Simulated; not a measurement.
## C₃H₉EuS₃: single-point calculation

The run: single-point calculation of C₃H₉EuS₃ (Eu(SMe)3), multiplicity 7. Method and program: UHF-MP2, frozen core/def2-SVP.

The geometry comes from this level: PBE0-D4/def2-SVP.

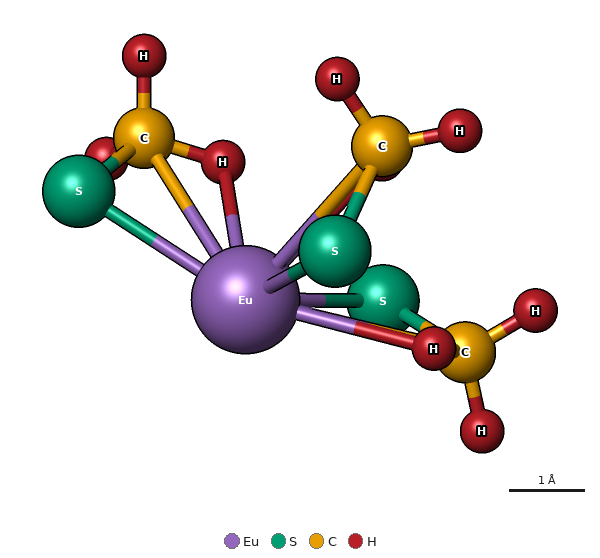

The input geometry (ball-and-stick view, seen at a tilt). Sticks mark near contacts. Bond lengths as drawn: C–Eu 3.08 to 3.11 Å, C–H 1.10 to 1.12 Å, C–S 1.82 Å, Eu–H 2.63 to 2.64 Å and Eu–S 2.69 to 2.72 Å.

### The input
```yaml
crystal:
  periodic: [false, false, false]
  atoms:
    - {symbol: Eu, position_ang: [0.136350, 0.916662, 1.188182]}
    - {symbol: S, position_ang: [2.625003, -0.024963, 0.635882]}
    - {symbol: C, position_ang: [1.831768, -0.578474, -0.905842]}
    - {symbol: H, position_ang: [0.723471, -0.678539, -0.831250]}
    - {symbol: H, position_ang: [2.208210, -1.571313, -1.188755]}
    - {symbol: H, position_ang: [2.050376, 0.124703, -1.722679]}
    - {symbol: S, position_ang: [-0.267776, 3.259881, -0.063311]}
    - {symbol: C, position_ang: [-1.555544, 2.358886, -0.984809]}
    - {symbol: H, position_ang: [-1.596813, 1.265437, -0.776010]}
    - {symbol: H, position_ang: [-1.395630, 2.475669, -2.066539]}
    - {symbol: H, position_ang: [-2.551773, 2.756575, -0.737827]}
    - {symbol: S, position_ang: [-1.665125, -1.062284, 0.849839]}
    - {symbol: C, position_ang: [-0.361278, -2.127754, 1.538987]}
    - {symbol: H, position_ang: [0.638456, -1.630508, 1.621527]}
    - {symbol: H, position_ang: [-0.191716, -3.002918, 0.895491]}
    - {symbol: H, position_ang: [-0.627989, -2.481060, 2.547103]}
basis:
  gaussian: {orbitals: def2-SVP, initial_orbitals: start.molden}
magnetization: {spin_polarized: true, initial_magnetization: 6}
correlation: {method: mp2}
scf: {omitted_lower_state_checks: [starts]}
output: {orbitals: {seedname: orbitals}}
```

Command:
```bash
dft run in.yaml --threads 4 --pin off --events-out ev --progress --plain --max-ram 6963MiB
```

### Output
```
Functional definition: HF
  name "HF"
  cite "Fock, Z. Phys. 61, 126 (1930) doi:10.1007/BF01340294"
  parent pbe
  exchange = exact_x
  correlation = 0
these checks for a lower state are left out or cut short: starts
basis functions trapped inside cores are left out: 1
2048 factors; integrals over basis functions are off by at most 1.2e-3 eV
mean field evaluation 1: about -54946.9874 eV, gradient 2.8e1 eV
mean field evaluation 2: about -54948.7590 eV, gradient 1.9e0 eV
mean field evaluation 4: about -54945.0354 eV, gradient 4.5e1 eV
mean field evaluation 8: about -54951.2903 eV, gradient 1.4e0 eV
mean field evaluation 16: about -54951.3112 eV, gradient 1.4e-1 eV
mean field -54951.31127778 eV, -2019.4234421219 hartree, gradient 3.3e-6 eV, S^2 12.014030; 0 other end points of the search recorded, 0 dependent functions left out
22 core orbitals not correlated: weight in the atoms' cores, before any rotation towards them, 1.000 or more for the frozen orbitals, at most 0.000 for the correlated occupied ones
reference -54951.31127778 eV, -2019.4234421219 hartree; 36, 30 occupied and 160, 166 virtual orbitals, 2048 factors
second order -45.12954545 eV of doubles, -0.00000000 eV of singles
Total energy: -54996.44082323 eV, -2021.0819223271 hartree
Checks for a lower state left out: starts
```

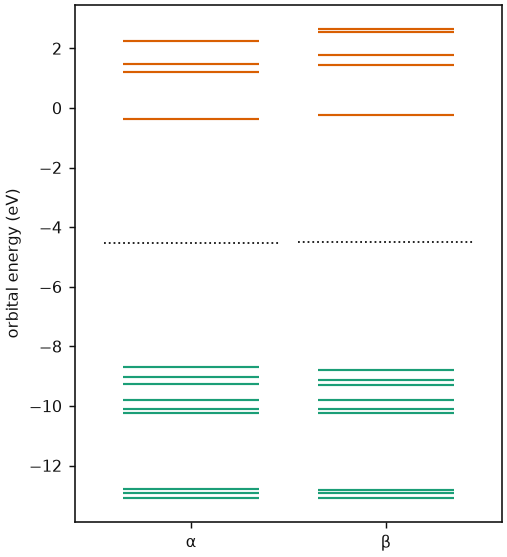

Orbital energies near the frontier for α and β spins; the dotted line parts filled from empty levels, and levels within 0.02 eV of each other stand side by side. α: highest filled −8.71 eV, lowest empty −0.38 eV, 8.33 eV apart; β: highest filled −8.79 eV, lowest empty −0.22 eV, 8.57 eV apart.

### Summary

| quantity | value |
| --- | --- |
| outcome | converged |
| total energy | −54996.4408 eV |
| mean-field energy | −54951.3113 eV |
| ⟨S²⟩ | 12.014 |
| SCF solution under orbital rotations | stable |
| HOMO (either spin) | −8.71 eV |
| LUMO (either spin) | −0.38 eV |
| hardware | 4 threads of Arm Neoverse V2, 23 GiB of memory available, shared host |
| wall time | 37 s (CPU time 2.4 min) |
| peak memory | 1.4 GiB |
